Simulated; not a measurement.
# Magnetic order in a calculation of Co

Co (space group P3̄m1, No. 164). Collinear spins, PBEsol. Red arrows stand for moments up, blue ones for moments down; the arrows' direction in space is only a way to draw them. Thin lines mark a cell that repeats in the calculation.

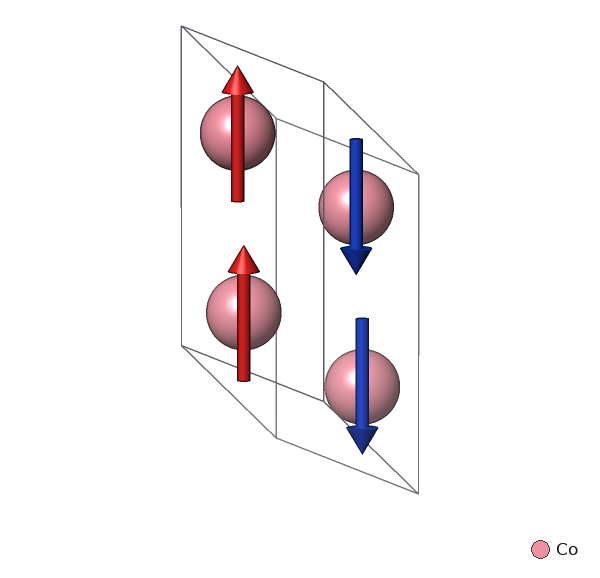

The Co atoms carry 0.57 μB each, as the program attributes them to the atoms. Counted once each, as many moments point up as down, so the order is antiferromagnetic. Seen from any one Co atom, of the 3 Co at 2.42 Å, 1 is parallel and 2 antiparallel; of the 6 Co at 2.49 Å, 2 are parallel and 4 antiparallel; of the 3 Co at 2.55 Å, 2 are parallel and 1 antiparallel. Whether this order is the lowest in energy takes runs of other orders to tell.

The underlying crystal structure is not the ambient form of Co, or its cell was measured under non-ambient conditions.

Measured cost: 44 s on 4 threads of Arm Neoverse V2, shared host (SCF, PBEsol, spin-polarised, Co, 4 atoms, k-mesh 15×15×15, cutoff 420 eV).
